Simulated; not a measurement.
# BH₇OSi₂: one molecule under many settings, part 2 of 2

Gaussian basis; the settings change from run to run.

## (9) wB97X-V/def2-mTZVP

Options: high accuracy.

File in.yaml:

```yaml
crystal:
  periodic: [false, false, false]
  atoms:
    - {symbol: B, position_ang: [-1.132795, 1.647121, 0.016260]}
    - {symbol: Si, position_ang: [0.473801, 0.542511, -0.352070]}
    - {symbol: O, position_ang: [0.707435, 0.288774, -1.974395]}
    - {symbol: Si, position_ang: [0.093418, -1.487607, 0.797550]}
    - {symbol: H, position_ang: [-1.966355, 1.893812, -0.803095]}
    - {symbol: H, position_ang: [-1.321827, 2.013219, 1.140270]}
    - {symbol: H, position_ang: [1.698997, 1.130688, 0.274231]}
    - {symbol: H, position_ang: [1.445921, -0.266136, -2.228796]}
    - {symbol: H, position_ang: [-1.229083, -2.078662, 0.456048]}
    - {symbol: H, position_ang: [1.146312, -2.476062, 0.426580]}
    - {symbol: H, position_ang: [0.149475, -1.264857, 2.267918]}
basis:
  gaussian: {orbitals: def2-mTZVP}
hamiltonian: {xc: {name: wB97X-V}}
accuracy: high
output: {forces: true}
```

The run is started by

```
dft run in.yaml --threads 2 --pin off --events-out ev --progress --plain --max-ram 4352MiB
```

Log:

```text
Functional definition: wB97X-V
  name "wB97X-V"
  cite "Mardirossian & Head-Gordon, Phys. Chem. Chem. Phys. 16, 9904 (2014) doi:10.1039/C3CP54374A"
  cite "Becke, J. Chem. Phys. 107, 8554 (1997) doi:10.1063/1.475007"
  cite "Vydrov & Van Voorhis, J. Chem. Phys. 133, 244103 (2010) doi:10.1063/1.3521275"
  parameter omega = 0.3/bohr
  parameter cx = 0.167
  parameter cx1 = 0.603
  parameter cx2 = 1.194
  parameter css0 = 0.556
  parameter css1 = -0.257
  parameter cos0 = 1.219
  parameter cos1 = -1.850
  parameter b = 6.0
  parameter c = 0.01
  exchange = spin_sum(e_x_unif_sr(omega)*poly(b97_u_x, 1 - cx, cx1, cx2)) + cx*exact_x_sr(omega) + exact_x_lr(omega)
  correlation = spin_sum(e_c_pw_same_spin*poly(b97_u_same, css0, css1))
      + integral(e_c_pw_opposite_spin*poly(b97_u_opposite, cos0, cos1)) + vv10(b, c)
2237 factors; integrals over basis functions are off by at most 3.9e-9 eV
485 factors; integrals over basis functions are off by at most 2.4e-9 eV
mean field evaluation 1: about -18586.1085 eV, gradient 4.7e1 eV
mean field evaluation 2: about -18585.2966 eV, gradient 5.4e1 eV
mean field evaluation 4: about -18589.9420 eV, gradient 7.7e-1 eV
mean field evaluation 8: about -18590.0892 eV, gradient 6.5e-2 eV
mean field evaluation 16: about -18590.0892 eV, gradient 2.8e-4 eV
mean field -18590.08924701 eV, -683.1731790126 hartree, gradient 9.6e-8 eV, S^2 0.000000; 0 other end points of the search recorded, 0 dependent functions left out
the calculation of the forces begins
reference -18590.08924677 eV, -683.1731790037 hartree; 24, 24 occupied and 84, 84 virtual orbitals, 2237 factors
Total energy: -18590.08924677 eV, -683.1731790037 hartree
Atom 0 at    -1.132795     1.647121     0.016260 Å, force    -0.142002     0.128842     0.004206 eV/Å
Atom 1 at     0.473801     0.542511    -0.352070 Å, force     0.103411    -0.130433     0.445312 eV/Å
Atom 2 at     0.707435     0.288774    -1.974395 Å, force    -0.151664     0.103356    -0.280079 eV/Å
Atom 3 at     0.093418    -1.487607     0.797550 Å, force     0.047071    -0.004973    -0.050260 eV/Å
Atom 4 at    -1.966355     1.893812    -0.803095 Å, force     0.014942     0.005688     0.023085 eV/Å
Atom 5 at    -1.321827     2.013219     1.140270 Å, force    -0.014793     0.001427    -0.027864 eV/Å
Atom 6 at     1.698997     1.130688     0.274231 Å, force    -0.027630     0.023079    -0.034725 eV/Å
Atom 7 at     1.445921    -0.266136    -2.228796 Å, force     0.195519    -0.143709    -0.096557 eV/Å
Atom 8 at    -1.229083    -2.078662     0.456048 Å, force     0.020098     0.014056     0.019051 eV/Å
Atom 9 at     1.146312    -2.476062     0.426580 Å, force    -0.034690     0.014394     0.024752 eV/Å
Atom 10 at     0.149475    -1.264857     2.267918 Å, force    -0.010261    -0.011727    -0.026921 eV/Å
Dipole moment:     0.173181    -0.048099     0.011077 e Å
```

Wall time 50 s (2 threads of Arm Neoverse V2, shared host); peak memory 0.66 GiB.

Largest force 0.475 eV/Å, dipole 0.86 D.

## (10) r2SCAN0/cc-pVDZ

Set apart from the defaults: charge +1, multiplicity 2, D4 dispersion.

Changes to in.yaml since step 9:

```diff
@@ -15,5 +15,5 @@
 basis:
-  gaussian: {orbitals: def2-mTZVP}
-hamiltonian: {xc: {name: wB97X-V}}
-accuracy: high
-output: {forces: true}
+  gaussian: {orbitals: cc-pVDZ}
+total_charge: 1
+magnetization: {spin_polarized: true, initial_magnetization: 1}
+hamiltonian: {xc: {name: r2SCAN0}, dispersion: d4}
```

Same command.

Log:

```text
Functional definition: r2SCAN0
  name "r2SCAN0"
  cite "Bursch, Neugebauer, Ehlert & Grimme, J. Chem. Phys. 156, 134105 (2022) doi:10.1063/5.0086040"
  cite "Furness, Kaplan, Ning, Perdew & Sun, J. Phys. Chem. Lett. 11, 8208 (2020) doi:10.1021/acs.jpclett.0c02405"
  cite "Furness, Kaplan, Ning, Perdew & Sun, J. Phys. Chem. Lett. 11, 9248 (2020) doi:10.1021/acs.jpclett.0c03077"
  parent r2scan
  parameter a = 0.25
  parameter k0 = 0.174
  parameter k1 = 0.065
  parameter a1 = 4.9479
  exchange = (1 - a)*r2scan_x(k0 = k0, k1 = k1, a1 = a1) + a*exact_x
  correlation = r2scan_c
926 factors; integrals over basis functions are off by at most 1.2e-3 eV
mean field evaluation 1: about -18571.2330 eV, gradient 4.6e1 eV
mean field evaluation 2: about -18532.5358 eV, gradient 9.7e1 eV
mean field evaluation 4: about -18578.8457 eV, gradient 4.3e0 eV
mean field evaluation 8: about -18579.1705 eV, gradient 2.0e-1 eV
mean field evaluation 16: about -18579.1711 eV, gradient 3.5e-3 eV
mean field evaluation 32: about -18579.1442 eV, gradient 1.7e0 eV
mean field -18579.17114234 eV, -682.7719460665 hartree, gradient 3.5e-5 eV, S^2 0.765492; 2 other end points of the search recorded, 0 dependent functions left out
reference -18579.17115322 eV, -682.7719464662 hartree; 24, 23 occupied and 75, 76 virtual orbitals, 926 factors
Total energy: -18579.22708258 eV, -682.7740018324 hartree
```

It took 8 s on 2 threads of Arm Neoverse V2, shared host.

⟨S²⟩ 0.765.

## (11) The runs in one table

```tsv
level	charge	multiplicity	geometry	functions	energy (eV)	time
r2SCAN/aug-cc-pVTZ	0	1	relaxed	353	-18591.223	13 s
SVWN5/def2-SVPD	1	2	relaxed, point charge	147	-18486.220	4.4 s
wPBEh/aug-cc-pVTZ	0	1	relaxed	353	-18585.348	10 s
SVWN5/def2-TZVPP	0	1	relaxed	244	-18507.265	1.8 s
B97M-V/STO-3G	0	1	shaken	35	-18367.404	4.4 s
wB97X-V/cc-pVDZ	0	1	shaken	99	-18581.434	8.5 s
revPBE/STO-3G	0	1	scaled	35	-18365.194	0.75 s
wB97X-V/def2-mTZVP	0	1	relaxed	108	-18590.089	50 s
r2SCAN0/cc-pVDZ	1	2	relaxed	99	-18579.227	8 s
```

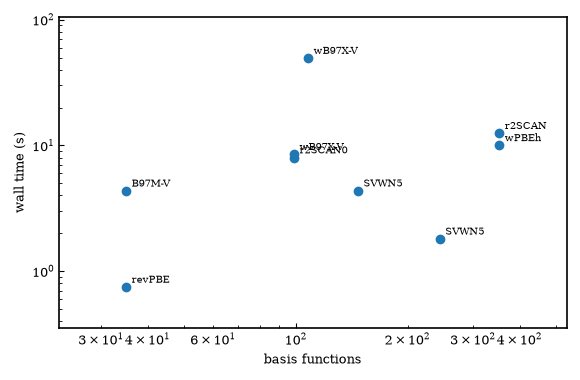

Wall time against the number of basis functions (shared host).

## (12) Summary of results

The summary covers parts 1 to 2.

| quantity | value |
| --- | --- |
| runs | 9 |
| quickest | revPBE/STO-3G, 0.75 s |
| slowest | wB97X-V/def2-mTZVP, 50 s |
| spread of total energies, same state and geometry | 84.0 eV |
| dipole, same state and geometry | 0.86 to 1.21 D |

**Reading.** wB97X-V/def2-mTZVP took 66 times as long as revPBE/STO-3G. The jobs differ in tasks and options as well as level. Total energies at one charge and spin differ by 84 eV between levels, so only differences within one level mean anything. At the PBE0-D4/def2-TZVP geometry and in the same state, runs without warnings or point charges leave forces up to 0.60 eV/Å (SVWN5/def2-TZVPP), against 35.8 eV/Å where the atoms were moved. At that geometry and state the dipole changes by 40 % between the lowest and highest value.
